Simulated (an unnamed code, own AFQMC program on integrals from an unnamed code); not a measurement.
# ZrC2H6Se2Cl2 (singlet): AFQMC on the coupled-cluster ladder, def2-SVP, part 2 of 2

unnamed code, Gaussian basis, and an in-house AFQMC program on its integrals; all values are calculated; def2-SVP, frozen cores. Earlier steps stand in the parts before.

### Step 9. wB97M-V (unrestricted)

File in.yaml:

```yaml
crystal:
  periodic: [false, false, false]
  atoms:
    - {symbol: C, position_ang: [0.011018, -2.885729, 0.122542]}
    - {symbol: Se, position_ang: [-0.225499, -2.224367, -1.720193]}
    - {symbol: Zr, position_ang: [-0.780780, 0.101884, -0.908970]}
    - {symbol: Cl, position_ang: [-2.233456, 0.143309, 0.944727]}
    - {symbol: Cl, position_ang: [-1.553219, 1.405440, -2.691165]}
    - {symbol: Se, position_ang: [1.479576, 0.951757, -0.131873]}
    - {symbol: C, position_ang: [0.849696, 2.654791, 0.638869]}
    - {symbol: H, position_ang: [1.015230, -3.322410, 0.188297]}
    - {symbol: H, position_ang: [-0.754499, -3.647812, 0.313187]}
    - {symbol: H, position_ang: [-0.076397, -2.088660, 0.876371]}
    - {symbol: H, position_ang: [0.644683, 3.375630, -0.162433]}
    - {symbol: H, position_ang: [-0.042184, 2.505282, 1.261465]}
    - {symbol: H, position_ang: [1.665830, 3.030884, 1.269185]}
basis:
  gaussian: {orbitals: def2-SVP}
magnetization: {spin_polarized: true, initial_magnetization: 0}
hamiltonian: {xc: {name: wB97M-V}}
output: {orbitals: {seedname: orbitals}}
```

Command:

```console
dft run in.yaml --threads 2 --pin off --events-out ev --progress --plain --max-ram 11520MiB --backend cpu
```

What it wrote, shortened:

```text
Functional definition: wB97M-V
  name "wB97M-V"
  cite "Mardirossian & Head-Gordon, J. Chem. Phys. 144, 214110 (2016) doi:10.1063/1.4952647"
  cite "Becke, J. Chem. Phys. 107, 8554 (1997) doi:10.1063/1.475007"
  cite "Vydrov & Van Voorhis, J. Chem. Phys. 133, 244103 (2010) doi:10.1063/1.3521275"
  # Of w^i u^j: cxij and so on, Table III.
[...]
  gx(w, u) = 1 - cx + cx01*u + cx10*w
  gss(w, u) = css00 + css04*u^4 + css10*w + css20*w^2 + css43*w^4*u^3
  gos(w, u) = cos00 + cos10*w + (cos20 + cos21*u)*w^2 + (cos60 + cos61*u)*w^6
[...]
      + integral(e_c_pw_mod_opposite_spin*gos(b97_w_opposite, b97_u_opposite)) + vv10(b, c)
1867 factors; integrals over basis functions are off by at most 1.2e-3 eV
427 factors; integrals over basis functions are off by at most 6.9e-6 eV
[...]
mean field -159166.38947460 eV, -5849.2569263379 hartree, gradient 1.3e-5 eV, S^2 0.000000; 0 other end points of the search recorded, 0 dependent functions left out
reference -159166.38956972 eV, -5849.2569298334 hartree; 66, 66 occupied and 123, 123 virtual orbitals, 1867 factors
Total energy: -159166.38956972 eV, -5849.2569298334 hartree
```

It took 51 s on 2 threads of AMD EPYC 7R13 (Zen 3), shared host; peak memory 4.8 GiB.

From the report: ⟨S²⟩ of the determinant 0.000 (pure singlet: 0.00).

### Step 10. B2PLYP (unrestricted)

Edit in.yaml of step 9 so:

```diff
@@ -19,3 +19,3 @@
 magnetization: {spin_polarized: true, initial_magnetization: 0}
-hamiltonian: {xc: {name: wB97M-V}}
-output: {orbitals: {seedname: orbitals}}
+hamiltonian: {xc: {name: B2PLYP}}
+correlation: {electrons: outside_noble_gas}
```

Launched as before.

What it wrote, shortened:

```text
Functional definition: B2PLYP
  name "B2PLYP"
  cite "Grimme, J. Chem. Phys. 124, 034108 (2006) doi:10.1063/1.2148954"
  cite "Becke, Phys. Rev. A 38, 3098 (1988) doi:10.1103/PhysRevA.38.3098"
  cite "Lee, Yang & Parr, Phys. Rev. B 37, 785 (1988) doi:10.1103/PhysRevB.37.785"
[...]
1867 factors; integrals over basis functions are off by at most 1.2e-3 eV
[...]
mean field -159131.82986296 eV, -5847.9868840353 hartree, gradient 5.6e-6 eV, S^2 0.000000; 0 other end points of the search recorded, 0 dependent functions left out
44 core orbitals not correlated: weight in the atoms' cores, before any rotation towards them, 0.994 or more for the frozen orbitals, at most 0.005 for the correlated occupied ones
reference -159131.83010084 eV, -5847.9868927774 hartree; 22, 22 occupied and 123, 123 virtual orbitals, 1867 factors
second order -30.89848222 eV of doubles, -0.00000000 eV of singles
Total energy: -159140.17269104 eV, -5848.2934773124 hartree
```

It took 18 s on 2 threads of AMD EPYC 7R13 (Zen 3), shared host; peak memory 7.2 GiB.

From the report: ⟨S²⟩ of the determinant 0.000 (pure singlet: 0.00).

### Step 11. Phaseless AFQMC, CISD trial on RHF

It reads the integrals that the CCSD(T) run on this determinant wrote.

Command:

```console
afqmc ham --method phaseless --trial cisd --walkers 600 --populations 10 --least-time 60 --time-step 0.005 --steps-per-block 50 --equilibration-blocks 40 --max-blocks 4000 --target-error 0.0004 --factor-cut 1e-05 --seed 9543 --release-times 0.24,0.48,0.8,1.2 --release-step 0.04 --release-every 5 --taylor-order 6
```

What it wrote:

```text
orbitals 145  electrons 22 22  factors 1313 of 1867
reference energy -5843.75538692 Eh
CCSD correlation -0.96714711 Eh in 13 cycles, weight of the determinant in the CISD state 0.6779
energy of the start -5844.722524 Eh
 block  time / (1/Eh)  mean weight  energy / Eh
     1     0.250  0.9980  -5844.653059
     2     0.500  0.9988  -5844.673021
     3     0.750  1.0002  -5844.694988
     4     1.000  1.0006  -5844.718519
     5     1.250  1.0019  -5844.737622
     6     1.500  1.0000  -5844.742243
     7     1.750  1.0003  -5844.741212
     8     2.000  0.9999  -5844.743710
     9     2.250  0.9993  -5844.741593
    10     2.500  0.9992  -5844.756291
    13     3.250  1.0006  -5844.761138
    17     4.250  1.0004  -5844.763944
    21     5.250  1.0000  -5844.770599
    25     6.250  0.9999  -5844.753526
    29     7.250  1.0003  -5844.762249
    33     8.250  0.9999  -5844.759511
    37     9.250  1.0005  -5844.760127
    41    10.250  0.9987  -5844.758610
    45    11.250  1.0016  -5844.769249
    49    12.250  0.9984  -5844.761226
    53    13.250  0.9996  -5844.754595
    57    14.250  0.9997  -5844.751854
    61    15.250  1.0024  -5844.759708
    65    16.250  1.0012  -5844.781241
    69    17.250  0.9993  -5844.764520
    73    18.250  1.0015  -5844.765823
    77    19.250  1.0004  -5844.761226
    81    20.250  1.0016  -5844.763802
    85    21.250  1.0013  -5844.767109
    89    22.250  1.0021  -5844.761220
    93    23.250  1.0011  -5844.766122
    97    24.250  0.9982  -5844.783147
   101    25.250  1.0017  -5844.756309
   105    26.250  1.0000  -5844.755166
   109    27.250  0.9984  -5844.763951
   113    28.250  0.9990  -5844.754234
   117    29.250  0.9993  -5844.763470
   121    30.250  1.0004  -5844.756269
   125    31.250  0.9996  -5844.761924
   129    32.250  1.0011  -5844.767764
   133    33.250  1.0002  -5844.772705
   137    34.250  1.0007  -5844.757782
   141    35.250  1.0000  -5844.770626
   145    36.250  0.9997  -5844.771420
   149    37.250  0.9991  -5844.753044
   153    38.250  0.9987  -5844.758932
   157    39.250  1.0010  -5844.758859
   161    40.250  0.9980  -5844.757610
   165    41.250  1.0006  -5844.767286
error from the spread of 10 populations
released: time / (1/Eh)  energy / Eh  error  mean overlap
  0.24  -5844.764432  0.001622  0.9926
  0.48  -5844.764244  0.002602  0.9872
  0.80  -5844.762532  0.002151  0.9771
  1.20  -5844.756962  0.004710  1.0156
energy -5844.762995 +/- 0.000747 Eh
```

Hardware: 1 × NVIDIA H100 80GB HBM3 with 4 threads of AMD EPYC 7R13 (Zen 3), shared host.

Energy -159044.1034 ± 0.0203 eV. Caveats: constraint bias not in the error; error above the target.

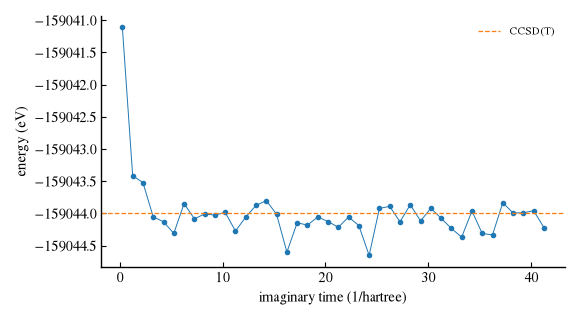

Block energies along the walk.

### Step 12. Phaseless AFQMC, single-determinant trial on RHF

It reads the integrals that the CCSD(T) run on this determinant wrote.

Command:

```console
afqmc ham --method phaseless --trial hf --walkers 600 --populations 10 --least-time 40 --time-step 0.005 --steps-per-block 20 --equilibration-blocks 160 --max-blocks 4000 --target-error 0.002 --factor-cut 1e-05 --seed 8052 --taylor-order 6
```

What it wrote:

```text
orbitals 145  electrons 22 22  factors 1313 of 1867
reference energy -5843.75538692 Eh
CCSD correlation -0.96714711 Eh in 13 cycles, weight of the determinant in the CISD state 0.6779
energy of the start -5843.755387 Eh
 block  time / (1/Eh)  mean weight  energy / Eh
     1     0.100  1.0048  -5843.972760
     2     0.200  1.0066  -5844.140177
     3     0.300  1.0046  -5844.257111
     4     0.400  1.0050  -5844.361002
     5     0.500  1.0063  -5844.431904
     6     0.600  1.0066  -5844.493402
     7     0.700  1.0036  -5844.537612
     8     0.800  1.0038  -5844.565657
     9     0.900  1.0033  -5844.602814
    10     1.000  1.0020  -5844.610236
    17     1.700  1.0008  -5844.701437
    33     3.300  0.9990  -5844.732528
    49     4.900  1.0009  -5844.793798
    65     6.500  0.9994  -5844.763672
    81     8.100  1.0005  -5844.737168
    97     9.700  1.0021  -5844.773629
   113    11.300  0.9993  -5844.771474
   129    12.900  1.0001  -5844.756844
   145    14.500  1.0006  -5844.782581
   161    16.100  0.9989  -5844.773325
   177    17.700  0.9998  -5844.754881
   193    19.300  0.9995  -5844.756971
   209    20.900  1.0006  -5844.784274
   225    22.500  0.9996  -5844.764524
   241    24.100  1.0000  -5844.775542
   257    25.700  1.0006  -5844.792040
   273    27.300  0.9977  -5844.766110
   289    28.900  1.0003  -5844.768106
   305    30.500  0.9997  -5844.793784
   321    32.100  0.9987  -5844.782203
   337    33.700  1.0017  -5844.785009
   353    35.300  0.9992  -5844.739911
   369    36.900  0.9993  -5844.759977
   385    38.500  1.0003  -5844.753803
   401    40.100  1.0002  -5844.781477
   417    41.700  0.9975  -5844.752193
   433    43.300  1.0017  -5844.798506
   449    44.900  0.9997  -5844.789860
   465    46.500  1.0006  -5844.791470
   481    48.100  1.0009  -5844.754915
   497    49.700  1.0010  -5844.797104
   513    51.300  1.0001  -5844.785660
   529    52.900  1.0000  -5844.812376
   545    54.500  1.0035  -5844.800306
   561    56.100  0.9985  -5844.774400
   577    57.700  1.0007  -5844.815502
   593    59.300  0.9995  -5844.768558
   609    60.900  0.9997  -5844.775586
   625    62.500  1.0000  -5844.782775
   641    64.100  0.9984  -5844.751174
error from the spread of 10 populations
energy -5844.776578 +/- 0.003248 Eh
```

Hardware: 1 × NVIDIA H100 80GB HBM3 with 4 threads of AMD EPYC 7R13 (Zen 3), shared host.

Energy -159044.4730 ± 0.0884 eV. Caveats: constraint bias not in the error; error above the target.

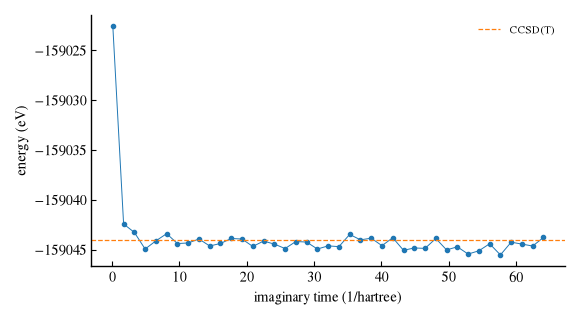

Block energies along the walk.

### Step 13. UHF

Edit in.yaml of step 10 so:

```diff
@@ -19,3 +19,3 @@
 magnetization: {spin_polarized: true, initial_magnetization: 0}
-hamiltonian: {xc: {name: B2PLYP}}
-correlation: {electrons: outside_noble_gas}
+hamiltonian: {xc: hf}
+output: {orbitals: {seedname: orbitals}}
```

Command:

```console
dft run in.yaml --threads 2 --pin off --events-out ev --progress --plain --max-ram 34560MiB --backend cuda --devices 0, --max-vram 37GiB
```

What it wrote:

```text
Functional definition: HF
  name "HF"
  cite "Fock, Z. Phys. 61, 126 (1930) doi:10.1007/BF01340294"
  parent pbe
  exchange = exact_x
  correlation = 0
1867 factors; integrals over basis functions are off by at most 1.2e-3 eV
mean field evaluation 1: about -159012.8485 eV, gradient 2.3e1 eV
mean field evaluation 2: about -159012.9480 eV, gradient 2.3e1 eV
mean field evaluation 4: about -159016.5927 eV, gradient 3.1e0 eV
mean field evaluation 8: about -159016.6840 eV, gradient 2.3e-1 eV
mean field evaluation 16: about -158996.0430 eV, gradient 1.5e2 eV
mean field evaluation 32: about -159014.1280 eV, gradient 1.4e0 eV
mean field -159016.68496059 eV, -5843.7553869213 hartree, gradient 5.8e-5 eV, S^2 0.000000; 0 other end points of the search recorded, 0 dependent functions left out
reference -159016.68496059 eV, -5843.7553869213 hartree; 66, 66 occupied and 123, 123 virtual orbitals, 1867 factors
Total energy: -159016.68496059 eV, -5843.7553869213 hartree
```

It took 6 s on 1 × NVIDIA H100 80GB HBM3 with 2 threads of AMD EPYC 7R13 (Zen 3), shared host; peak host memory 7.2 GiB.

From the report: ⟨S²⟩ of the determinant 0.000 (pure singlet: 0.00).

### Step 14. AFQMC on the ladder

On the RHF determinant, counted from CCSD(T) (a yardstick, not exact):

```tsv
level	energy (eV)	from CCSD(T) (kcal/mol)	statistical error (kcal/mol)
HF	-159016.6850	+629.75	
MP2	-159041.2073	+64.25	
CCSD	-159043.0023	+22.86	
CCSD(T)	-159043.9936	0.00	
Phaseless AFQMC, CISD trial, step 0.005, 600 walkers	-159044.1034	-2.53	0.47
Phaseless AFQMC, single-determinant trial, step 0.005, 600 walkers	-159044.4730	-11.06	2.04
```

The functionals' totals stand on their own zeros and serve differences with other points: PBE -159145.991 eV; r2SCAN -159176.285 eV; PBE0 -159151.918 eV; B3LYP -159181.596 eV; wB97M-V -159166.390 eV; B2PLYP -159140.173 eV.

### Step 15. Results

What follows sums up all 2 parts.

| quantity | value |
| --- | --- |
| Phaseless AFQMC, CISD trial on RHF from CCSD(T) | -2.53 ± 0.47 kcal/mol |
| Phaseless AFQMC, single-determinant trial on RHF from CCSD(T) | -11.06 ± 2.04 kcal/mol |

What this shows: On RHF the phaseless walk with the CISD trial lies -2.53 kcal/mol from CCSD(T), 5 times its error bar. A single-determinant trial moves the result by -8.52 kcal/mol. Error bars are statistical and leave out the constraint, the time step and what remains of the start. Zr carries a core potential, and spin-orbit coupling is left out.
